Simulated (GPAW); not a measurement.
## A GW run on CuBiSeO (P4/nmm) in GPAW, with inputs changed

Aim: change inputs of a GW run on CuBiSeO (P4/nmm) and see what moves.

Main program and level: GPAW 26.7.0; LDA and many-body steps on it, plane waves.

## Step 1: The starting structure

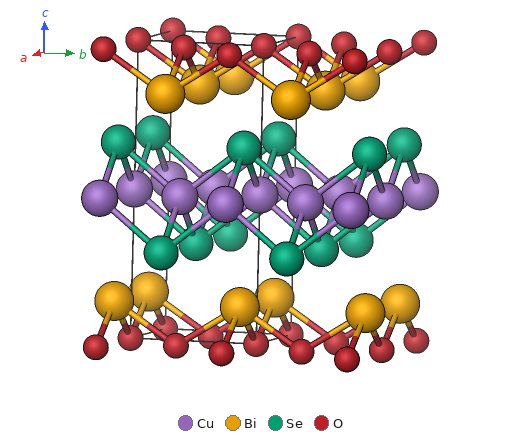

Start, viewed slightly off an axis; copper purple, bismuth orange, selenium teal, oxygen red. 2×2×1 cells are drawn. Some periodic images of atoms are drawn too.

Coordinates:

```xyz
8
Lattice="3.9497 0.0000 0.0000 0.0000 3.9497 0.0000 0.0000 0.0000 9.0675" Properties=species:S:1:pos:R:3 pbc="T T T"
Cu    0.0000    0.0000    4.5338
Cu    1.9749    1.9749    4.5338
Bi    0.0000    1.9749    7.7997
Bi    1.9749    0.0000    1.2678
Se    1.9749    0.0000    6.1008
Se    0.0000    1.9749    2.9667
O     1.9749    1.9749    0.0000
O     0.0000    0.0000    0.0000
```

The cell and positions are those that the Materials Project relaxed with its own functionals (PBE, PBE+U or r2SCAN), kept fixed. Spin-orbit coupling is left out unless a step names it.

## Step 2: Base

This step: GPAW 26.7.0; G0W0 on LDA, plane waves, PAW.

Now the one-shot GW correction: screening in the RPA, then the self-energy of the levels asked for.

Input file run.py:

```python
import json
import numpy as np
from gpaw.mpi import world
from gpaw.response.g0w0 import G0W0

gw = G0W0('full.gpw',
    filename='gw',
    kpts=[0, 1, 3],
    bands=(36, 40),
    ecut=100,
    nbands=321,
    integrate_gamma='WS',
    mpa={'npoles': 4, 'wrange': [0, 40], 'varpi': 20.0, 'eta0': 0.01, 'eta_rest': 1.0, 'alpha': 1})
gw.calculate()
res = {mode: {k: v for k, v in r.items() if k != 'sigma_eskwn'}
       for mode, r in gw.all_results.items()}

if world.rank == 0:
    with open('result.json', 'w') as f:
        json.dump(res, f, default=lambda x: x.tolist())
```

Run with:

```bash
> mpirun -n 4 gpaw python run.py
```

Numbers of over 12 decimals in the logs are rounded to 6 here.

Output:

```text
Using integrator: PointIntegrator
FrequencyGridDescriptor(from 0.000+0.010j to 40.000+20.000j eV, 8 points)
Nonperiodic BCs:  [False False False]
Using integrator: PointIntegrator
FrequencyGridDescriptor(from 0.000+0.010j to 40.000+20.000j eV, 8 points)
Nonperiodic BCs:  [False False False]
  ___  _ _ _
 |   || | | |
 | | || | | |
 |__ ||_____|
 |___|

BZ k-points: Symmetries present (total): 8

  [... matrices ...]
32 k-points: 4 x 4 x 2 Monkhorst-Pack grid + [1/8,1/8,1/4]
12 k-points in the irreducible part of the Brillouin zone
       k-points in crystal coordinates                weights
   0:     0.00000000    0.00000000    0.00000000          1/32
   1:     0.00000000    0.00000000    0.50000000          1/32
   2:     0.25000000    0.00000000    0.00000000          4/32
   3:     0.25000000    0.00000000    0.50000000          4/32
   4:     0.25000000    0.25000000    0.00000000          4/32
   5:     0.25000000    0.25000000    0.50000000          4/32
   6:     0.50000000    0.00000000    0.00000000          2/32
   7:     0.50000000    0.00000000    0.50000000          2/32
   8:     0.50000000    0.25000000    0.00000000          4/32
   9:     0.50000000    0.25000000    0.50000000          4/32
          ...
  11:     0.50000000    0.50000000    0.50000000          1/32

Distributing spins, k-points and bands (1 x 3 x 4) over 4 processes
Number of blocks: 1

Quasi particle states:
k-points (IBZ indices): [0, 1, 3]
Band range: (36, 40)
  [... matrices ...]
Computational parameters:
Plane wave cut-off: 100 eV
Number of bands: 321
Coulomb cutoff: None
Broadening: 0.1 eV

fxc modes: GW
Kernel: RPA
Using multipole approximation:
  Number of poles: 4
  Energy range: Re(E[-1]) = 1.470 Hartree
  Imaginary range: Im(E[-1]) = 0.735 Hartree
  Imaginary shift: Im(E[1]) = 0.037 Hartree
  Imaginary Origin shift: Im(E[0])= 0.000 Hartree
Summing all q:

Calculating screened Coulomb potential
No Coulomb truncation
FrequencyGridDescriptor(from 0.000+0.010j to 40.000+20.000j eV, 8 points)
Removing empty qpoint cache files...

Calculating chi0 body with:
    Ground state adapter containing:
    Number of spins: 1
    Number of kpoints: 32
    Number of irreducible kpoints: 12
    Number of completely occupied states: 38
    Number of partially occupied states: 38
    Occupied states memory: 18.03515625 M / cpu

    Linear response parametrization:
    q_c: [0.0, 0.0, 0.0]
    Number of frequency points: 8
    Planewave cutoff: 100.0
    Number of bands: 321
    Number of planewaves: 331
    Broadening (eta): 1e-06
    comm.size: 4
    kncomm.size: 4
    blockcomm.size: 1

    Memory estimate of potentially large arrays:
        chi0_wGG: 13.374146 M / cpu
Integrating chi0 body.

Symmetries of q_c:
    Direct symmetries (Uq -> q): 8
    Indirect symmetries (TUq -> q): 8
In total 16 allowed symmetries.

  [... matrices ...]
12 groups of equivalent kpoints. 62.5% reduction.

Integral kind: response function
Integrating chi0 head and wings.

Symmetries of q_c:
    Direct symmetries (Uq -> q): 8
    Indirect symmetries (TUq -> q): 8
In total 16 allowed symmetries.

  [... matrices ...]
12 groups of equivalent kpoints. 62.5% reduction.

Integral kind: response function wings

Calculating chi0 body with:
    Ground state adapter containing:
    Number of spins: 1
    Number of kpoints: 32
    Number of irreducible kpoints: 12
    Number of completely occupied states: 38
    Number of partially occupied states: 38
    Occupied states memory: 18.03515625 M / cpu

    Linear response parametrization:
[... the further q-points ...]

Results:
f:      Occupation numbers
eps:     KS-eigenvalues [eV]
vxc:     KS vxc [eV]
exx:     Exact exchange [eV]
sigma:   Self-energies [eV]
dsigma:  Self-energy derivatives
Z:       Renormalization factors
qp:      QP-energies [eV]

k-point 0 (0): (0.000, 0.000, 0.000)                GW
band       f     eps     vxc     exx   sigma  dsigma       Z      qp
                                                                   GW
  36   1.000   6.867 -25.246 -29.460   4.264  -0.395   0.717   6.903
  37   1.000   6.867 -25.246 -29.460   4.264  -0.395   0.717   6.903
  38   0.000   7.473 -15.596 -11.773  -3.098  -0.273   0.786   8.042
  39   0.000   8.106 -14.825 -10.802  -3.264  -0.276   0.784   8.701

k-point 1 (1): (0.000, 0.000, 0.500)                GW
band       f     eps     vxc     exx   sigma  dsigma       Z      qp
                                                                   GW
  36   1.000   7.202 -26.128 -30.462   4.358  -0.393   0.718   7.219
  37   1.000   7.202 -26.128 -30.462   4.358  -0.393   0.718   7.219
[...]
k-point 2 (3): (0.250, 0.000, 0.500)                GW
band       f     eps     vxc     exx   sigma  dsigma       Z      qp
                                                                   GW
[...]
37   1.000   7.243 -26.068 -30.397   4.339  -0.391   0.719   7.249
  38   0.000   8.769 -15.525 -11.275  -3.390  -0.291   0.775   9.435
  39   0.000   9.050 -17.641 -13.607  -3.125  -0.306   0.766   9.747
```

Run time: 7.1 min. Hardware: 4 MPI ranks of AMD EPYC 9R45, shared host; peak memory 3 GiB.

This step gave:

| Property | Result |
| --- | --- |
| G0W0 gap on the points computed | 0.7928 eV |
| least direct G0W0 gap on the computed points | 0.8281 eV |
| Z at the valence top | 0.7187 |
| Z at the conduction bottom | 0.7857 |
| starting gap on the mesh | 0.1333 eV |
| k of the valence top | 0.25, 0, 0.5 |
| k of the conduction bottom | 0, 0, 0 |

The gap on the mesh goes from 0.13 eV to 0.79 eV, a correction of +0.66 eV.

## Step 3: Number of poles

Edit run.py of step 2 so:

```diff
@@ -12,3 +12,3 @@
     integrate_gamma='WS',
-    mpa={'npoles': 4, 'wrange': [0, 40], 'varpi': 20.0, 'eta0': 0.01, 'eta_rest': 1.0, 'alpha': 1})
+    mpa={'npoles': 6, 'wrange': [0, 60], 'varpi': 20.0, 'eta0': 0.01, 'eta_rest': 1.0, 'alpha': 1})
 gw.calculate()
```

Run with:

```bash
> mpirun -n 4 gpaw python run.py
```

Output:

```text
Using integrator: PointIntegrator
FrequencyGridDescriptor(from 0.000+0.010j to 60.000+20.000j eV, 12 points)
Nonperiodic BCs:  [False False False]
Using integrator: PointIntegrator
FrequencyGridDescriptor(from 0.000+0.010j to 60.000+20.000j eV, 12 points)
Nonperiodic BCs:  [False False False]
  ___  _ _ _
 |   || | | |
 | | || | | |
 |__ ||_____|
 |___|

BZ k-points: Symmetries present (total): 8

  [... matrices ...]
32 k-points: 4 x 4 x 2 Monkhorst-Pack grid + [1/8,1/8,1/4]
12 k-points in the irreducible part of the Brillouin zone
       k-points in crystal coordinates                weights
   0:     0.00000000    0.00000000    0.00000000          1/32
   1:     0.00000000    0.00000000    0.50000000          1/32
   2:     0.25000000    0.00000000    0.00000000          4/32
[...]
9:     0.50000000    0.25000000    0.50000000          4/32
          ...
  11:     0.50000000    0.50000000    0.50000000          1/32

Distributing spins, k-points and bands (1 x 3 x 4) over 4 processes
Number of blocks: 1

Quasi particle states:
k-points (IBZ indices): [0, 1, 3]
Band range: (36, 40)
  [... matrices ...]
Computational parameters:
Plane wave cut-off: 100 eV
Number of bands: 321
Coulomb cutoff: None
Broadening: 0.1 eV

fxc modes: GW
Kernel: RPA
Using multipole approximation:
  Number of poles: 6
  Energy range: Re(E[-1]) = 2.205 Hartree
  Imaginary range: Im(E[-1]) = 0.735 Hartree
  Imaginary shift: Im(E[1]) = 0.037 Hartree
  Imaginary Origin shift: Im(E[0])= 0.000 Hartree
Summing all q:

Calculating screened Coulomb potential
No Coulomb truncation
FrequencyGridDescriptor(from 0.000+0.010j to 60.000+20.000j eV, 12 points)
Removing empty qpoint cache files...

Calculating chi0 body with:
    Ground state adapter containing:
    Number of spins: 1
[...]
chi0_wGG: 20.061218 M / cpu
Integrating chi0 body.

Symmetries of q_c:
    Direct symmetries (Uq -> q): 8
    Indirect symmetries (TUq -> q): 8
In total 16 allowed symmetries.

  [... matrices ...]
12 groups of equivalent kpoints. 62.5% reduction.

Integral kind: response function
Integrating chi0 head and wings.

Symmetries of q_c:
    Direct symmetries (Uq -> q): 8
    Indirect symmetries (TUq -> q): 8
In total 16 allowed symmetries.

  [... matrices ...]
12 groups of equivalent kpoints. 62.5% reduction.

Integral kind: response function wings

Calculating chi0 body with:
    Ground state adapter containing:
    Number of spins: 1
    Number of kpoints: 32
    Number of irreducible kpoints: 12
    Number of completely occupied states: 38
    Number of partially occupied states: 38
    Occupied states memory: 18.03515625 M / cpu

    Linear response parametrization:
[... the further q-points ...]

Results:
f:      Occupation numbers
eps:     KS-eigenvalues [eV]
vxc:     KS vxc [eV]
exx:     Exact exchange [eV]
sigma:   Self-energies [eV]
dsigma:  Self-energy derivatives
Z:       Renormalization factors
qp:      QP-energies [eV]

k-point 0 (0): (0.000, 0.000, 0.000)                GW
band       f     eps     vxc     exx   sigma  dsigma       Z      qp
                                                                   GW
  36   1.000   6.867 -25.246 -29.460   4.257  -0.424   0.702   6.897
  37   1.000   6.867 -25.246 -29.460   4.257  -0.424   0.702   6.897
  38   0.000   7.473 -15.596 -11.773  -3.099  -0.297   0.771   8.030
[...]
k-point 1 (1): (0.000, 0.000, 0.500)                GW
band       f     eps     vxc     exx   sigma  dsigma       Z      qp
                                                                   GW
[...]
k-point 2 (3): (0.250, 0.000, 0.500)                GW
band       f     eps     vxc     exx   sigma  dsigma       Z      qp
                                                                   GW
[...]
38   0.000   8.769 -15.525 -11.275  -3.391  -0.316   0.760   9.422
  39   0.000   9.050 -17.641 -13.607  -3.137  -0.331   0.752   9.725
```

Wall time 10 min (4 MPI ranks); peak memory 3.4 GiB; 40 min of CPU time.

This step gave:

```
G0W0 gap on the points computed              : 0.7851 eV
least direct G0W0 gap on the computed points : 0.8192 eV
Z at the valence top                         : 0.7044
Z at the conduction bottom                   : 0.7709
starting gap on the mesh                     : 0.1333 eV
k of the valence top                         : 0.25, 0, 0.5
k of the conduction bottom                   : 0, 0, 0
```

Against G0W0 in GPAW (4×4×2 mesh, 321 bands, screening to 100 eV, multipole), the gap moves by −0.008 eV.

## Step 4: The runs together

Times are wall times on 4 MPI ranks of AMD EPYC 9R45, shared host, good to a factor of about two.

| run | mesh | bands | screening cutoff (eV) | DFT gap (eV) | gap on the mesh (eV) | direct (eV) | time |
| --- | --- | --- | --- | --- | --- | --- | --- |
| base | 4×4×2 | 321 | 100 | 0.133 | 0.793 | 0.828 | 7.1 min |
| number of poles | 4×4×2 | 321 | 100 | 0.133 | 0.785 | 0.819 | 10 min |

## Step 5: What came out

| Item | Value |
| --- | --- |
| base | 0.793 eV |
| number of poles | 0.785 eV |
| known limits | not at the basis limit; model gap, bands may invert with spin-orbit coupling; d shell near the gap, gap tends to lie low; no spin-orbit coupling; coarse k mesh |

Number of poles: −0.008 eV against base. Bands and cutoff are finite, so the gap is not at the basis limit. The miss can reach some tenths of an eV and take either sign; the mesh is an error of its own. These stock PAW sets were not made for GW; the filled d or f shell of Se lies in the frozen core, which bears on start and correction. In the G0W0 runs levels were corrected at 3 k points alone, so a gap called «on the mesh» is the least over those, and an edge elsewhere would be missed. The 4×4×2 mesh is coarse for this cell, which bears on the long-range parts of exchange and screening. Where an edge is built on 6p states of lead, bismuth or thallium, scalar-relativistic gaps usually stand too wide, by a few tenths to over one eV. With atoms this heavy and so narrow a gap, spin-orbit coupling can invert the bands. These scalar-relativistic gaps are then model values, not to be set against experiment, and a spin-orbit change taken from DFT can't simply be added. A d shell, filled or nearly so, lies near the gap. One-shot GW converges very slowly in bands there, not always from below, and on a semilocal start the gap tends to come out low; starts rich in exact exchange can overshoot instead.

[Paths, hosts, dates, memory and timing lines, banners, echoed tables and standing remarks are left out of the program output.]

[Logs are printed without paths, hosts, clocks, repeated set-up lines and the standing remarks that a program may print on its own settings, such as how far it seeks lower states.]

[Runs of the session that timed out or met a known fault of the program may be left out.]

[Hosts, paths, dates, database ids (printed as entryN), source tags and the programs' standing remarks are cut or masked in the printed files.]
